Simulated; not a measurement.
## Ta$_{3}$Si: a failed or faulty run and its cure

System: Ta$_{3}$Si (slab, 4 atoms in the cell).
Method of run 1: DFT, PBE, plane waves, PAW, PAW set soft_1.

The structure derives from an entry of the Crystallography Open Database. The input holds or restrains some coordinates. Text and figures count atoms from 1; the logs count them from 0 in places.

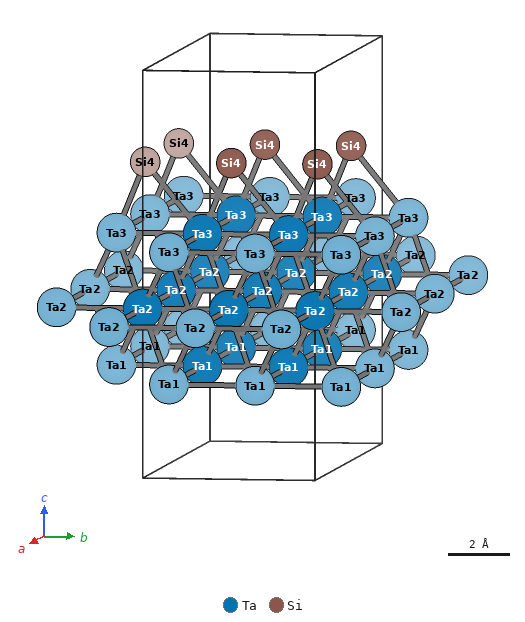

Figure 1. The starting structure (ball-and-stick view of the 2 × 2 repeat of the cell, with the vacuum cut short, seen slightly off an axis; neighbours outside the cell are drawn fainter; atoms are numbered from 1 in the order of the input).

### The input, run 1
```yaml
crystal:
  lattice:
    - [2.874309852, 0.0, 0.0]
    - [-0.958103284, 2.7099253168, 0.0]
    - [0.0, 0.0, 20.0266897253]
  atoms:
    - { symbol: Ta, position: [0.5, 0.5, 0.1997334584] }
    - { symbol: Ta, position: [0.0, 0.0, 0.3127671381] }
    - { symbol: Ta, position: [0.5, 0.5, 0.425766307] }
    - { symbol: Si, position: [0.5, 0.8333333333, 0.5474009864] }
basis:
  ecutwfc: "400 K"
kpoints:
  mp_grid: { grid: [10, 10, 1] }
hamiltonian:
  xc: pbe
  pseudopotentials: { kind: paw, paw: { folder: soft_1 } }
scf:
  occupations: { method: gaussian, width: 0.1 }
  max_iter: 80
output:
  forces: true
  eigenvalues: true
relax:
  adjacent_minimum: "off"
  f_tol: 0.025
  max_steps: 16
  constraints: [{ sites: [0, 1, 2] }, { sites: [3], fix: xy }]
efield:
  axis: 3
  dipole_correction: true
  ramp_width: 0.04
```

Launched with:
```bash
dft run input.yaml --threads 1 --pin off --max-ram 3072MiB --backend cpu --events-out ev --progress --plain --runs-dir out
```

Hardware: 1 thread of Arm Neoverse V1, 24 GiB of memory available, shared host.

### Output (run 1)
```
Error: inconsistent input (basis.ecutwfc, kpoints): the smallest per-k basis holds n_pw = 0 plane waves (k-point 1, counted from 0 among those solved) but the deck needs at least 23 band(s) per channel, and no run solves more bands than the smallest per-k basis has plane waves; raise basis.ecutwfc until the smallest per-k basis, which caps the automatic band count, holds at least 23 plane waves
```

Question: What should be changed in this input?

Answer: The input was spoiled on purpose: a cutoff in the wrong unit (`basis.ecutwfc`). The program refused the input: “inconsistent input (basis.ecutwfc, kpoints): the smallest per-k basis holds n_pw = 0 plane waves (k-point 1, counted from 0 among those solved) but the deck needs at least 23 band(s) per channel, and no run solves more bands than the smallest per-k basis has plane waves …”

A run of the same system that converges differs from this input as follows (lines with − go, lines with + come):
```diff
-  ecutwfc: "400 K"
+  ecutwfc: 420
-  max_iter: 80
```

### Output, shortened to warnings, some set-up lines, iterations and results (run 2)
```
WARN: efield: at this solve's end the planar-averaged density reaches 1.35e-5 e/Å³ inside the ramp window [0.8036, 0.9435] (bound 1e-5 e/Å³); the window's nearer edge stands 5.13 Å from this solve's nearest atom along the axis. Its work functions, free energy, forces, stress, dipole, levels and responses can be off, and this figure does not tell by how much. A short vacuum, a low `basis.ecutwfc` …
WARN: efield: at this solve's end the planar-averaged density reaches 1.34e-5 e/Å³ inside the ramp window [0.8036, 0.9435] (bound 1e-5 e/Å³); the window's nearer edge stands 5.13 Å from this solve's nearest atom along the axis. Its work functions, free energy, forces, stress, dipole, levels and responses can be off, and this figure does not tell by how much. A short vacuum, a low `basis.ecutwfc` …
WARN: efield: at this solve's end the planar-averaged density reaches 1.35e-5 e/Å³ inside the ramp window [0.8036, 0.9435] (bound 1e-5 e/Å³); the window's nearer edge stands 5.13 Å from this solve's nearest atom along the axis. Its work functions, free energy, forces, stress, dipole, levels and responses can be off, and this figure does not tell by how much. A short vacuum, a low `basis.ecutwfc` …
WARN: efield: at this solve's end the planar-averaged density reaches 1.35e-5 e/Å³ inside the ramp window [0.8036, 0.9435] (bound 1e-5 e/Å³); the window's nearer edge stands 5.13 Å from this solve's nearest atom along the axis. Its work functions, free energy, forces, stress, dipole, levels and responses can be off, and this figure does not tell by how much. A short vacuum, a low `basis.ecutwfc` …
Basis set: ecut = 420 eV, 3057 PW (Γ), exchange–correlation on 40×40×270 points (8 copies of the dense FFT grid, shifted against one another)
Symmetry: 1 space group operations
k-points: 52 of 100 (time reversal used)
Initial density: superposition of atomic densities (neutral atoms: chi_scale 0, normalization atom)
[...]
SCF iter   1: F=—  HF=-30435.583285 eV  |F-HF|=—  |Δ(HF+E_count)|=         —  Δρ=3.93e-2  dr2=3.10e1  ethr=3.10e-3  p=-0.000 e·Å  D=-3.89e-7 V/Å  ΔV_dip=0.00 eV  …
SCF iter   2: F=—  HF=-30433.482754 eV  |F-HF|=—  |Δ(HF+E_count)|=    2.10e0  Δρ=1.87e-2  dr2=1.45e0  ethr=3.10e-3  p=-0.041 e·Å  D=-4.80e-2 V/Å  ΔV_dip=0.96 eV  …
SCF iter   3: F=—  HF=-30433.376880 eV  |F-HF|=—  |Δ(HF+E_count)|=   1.06e-1  Δρ=5.74e-3  dr2=3.52e-1  ethr=3.10e-3  p=-0.002 e·Å  D=-2.29e-3 V/Å  ΔV_dip=0.05 eV  …
SCF iter   4: F=—  HF=-30433.343652 eV  |F-HF|=—  |Δ(HF+E_count)|=   3.32e-2  Δρ=1.44e-3  dr2=1.09e-2  ethr=8.19e-4  p=-0.010 e·Å  D=-1.14e-2 V/Å  ΔV_dip=0.23 eV  …
SCF iter   5: F=—  HF=-30433.341805 eV  |F-HF|=—  |Δ(HF+E_count)|=   1.85e-3  Δρ=4.09e-4  dr2=1.09e-3  ethr=2.55e-5  p=-0.008 e·Å  D=-8.78e-3 V/Å  ΔV_dip=0.18 eV  …
[... 19 lines ...]
SCF iter   1: F=—  HF=-30433.351418 eV  |F-HF|=—  |Δ(HF+E_count)|=         —  Δρ=1.25e-5  dr2=5.28e-7  ethr=1.23e-9  p=-0.009 e·Å  D=-1.02e-2 V/Å  ΔV_dip=0.20 eV  …
SCF iter   2: F=—  HF=-30433.351438 eV  |F-HF|=—  |Δ(HF+E_count)|=   2.01e-5  Δρ=6.02e-6  dr2=2.18e-7  ethr=1.23e-9  p=-0.009 e·Å  D=-1.02e-2 V/Å  ΔV_dip=0.20 eV  …
SCF iter   3: F=-30433.351438 eV  HF=-30433.351438 eV  |F-HF|=2.81e-8  |Δ(HF+E_count)|=   1.15e-8  Δρ=2.32e-6  dr2=2.85e-8  ethr=2.33e-10  p=-0.009 e·Å  D=-1.02e-2 V/Å  …
SCF 4 converged in 3 iterations: F = -30433.351438 eV  dr2 = 2.85e-8
relax step   4: F+E_penalty+E_count = -30433.35143843 eV  Δ(F+E_penalty+E_count) = -4.283e-7 eV  max|allowed force component| = 1.583e-2 eV/Å  Δτ_max = 0.0000 Å  (3 SCF …
SCF converged after 3 iterations
Free energy (F): -30433.351438 eV
Harris-Foulkes:  -30433.351438 eV  (|F-HF|=2.81e-8)
Internal energy: -30433.333427 eV  (E = F + TS)
E sigma→0 (E₀):  -30433.342433 eV
Entropy (-TS):   -0.018012 eV (-4.503 meV/atom)
Fermi energy:    4.815888 eV
Dipole field:    D = -0.010074 V/Å  (p = -0.008685 e·Å, saw-weighted, corrected)
Work function:   Φ+ = 4.9863 eV   Φ− = 4.7844 eV
Levels:          The Fermi level and band energies are counted from a zero that moves with the ramp; work functions are not
Vacuum region:   at the solve's end the planar-averaged density reaches 1.35e-5 e/Å³ inside the ramp window [0.8036, 0.9435] (bound 1e-5 e/Å³)
--- Per-component energies (eV) ---
  E_band       = -855.139477
  E_kinetic    = 1214.834588
  E_local      = -28641.671249  (includes V_loc(G=0)·N_el)
  E_nonlocal   = -10.688083
  E_hartree    = 13818.313948
  E_xc         = -1016.939783
  E_vxc        = -744.185565  (∫ρ·V_xc dr)
  E_paw        = -25424.452889  (= ΣΔE_a)
  E_vpaw       = -309.723450  (= ΣTr[D̂ρ^β])
  E_aug_tail   = 0.000321  (compensation charges beyond the density's cutoff)
  E_efield     = 0.000044  (sawtooth field / dipole correction)
  E_vefield    = -0.340612  (∫n·V_field dr)
  E_ewald      = 9627.269676
  E_smearing   = -0.018012  (= −TS)
  E_closure    = 0.000000  (closes the sum)
  Σ components = -30433.351438   (vs F -30433.351438, Δ=0.00e0)
--- Forces (eV/Å), atoms counted from 1 ---
  atom   1  Ta     0.01252057    -0.01388986     0.07725326
  atom   2  Ta     0.05592242     0.03785508    -0.59956420
  atom   3  Ta     0.22119464    -0.69836698     0.50639821
  atom   4  Si    -0.28963509     0.67439706     0.01583108
  max |Σ_I F_I| component: 8.16e-5 eV/Å
--- Relaxed structure (4 steps of the walk, 4 accepted, 0 SCFs on fresh bases) ---
  F+E_penalty+E_count = -30433.35143843 eV   max|allowed force component| = 1.583e-2 eV/Å
  atoms:
    - { symbol: Ta, position: [0.5, 0.5, 0.1997334584] }
    - { symbol: Ta, position: [0.0, 0.0, 0.3127671381] }
    - { symbol: Ta, position: [0.5, 0.5, 0.425766307] }
    - { symbol: Si, position: [0.5, 0.8333333333000001, 0.544315997617914] }
```

### The two runs side by side

| quantity | run 1 | run 2 |
| --- | --- | --- |
| outcome | refused | converged |
| free energy per atom (eV) | – | −7608.3379 |
| gap on the mesh (eV) | – | 0.00 |
| work function (eV) | – | 4.99 |
| largest force (eV/Å) | – | 0.891 |
| SCF iterations | – | 21 |
| irreducible k-points | – | 52 |

Notes on run 2: The program warns: the density in the vacuum is higher than it should be, so vacuum levels may be off. Spin–orbit coupling is left out, which matters for Ta.
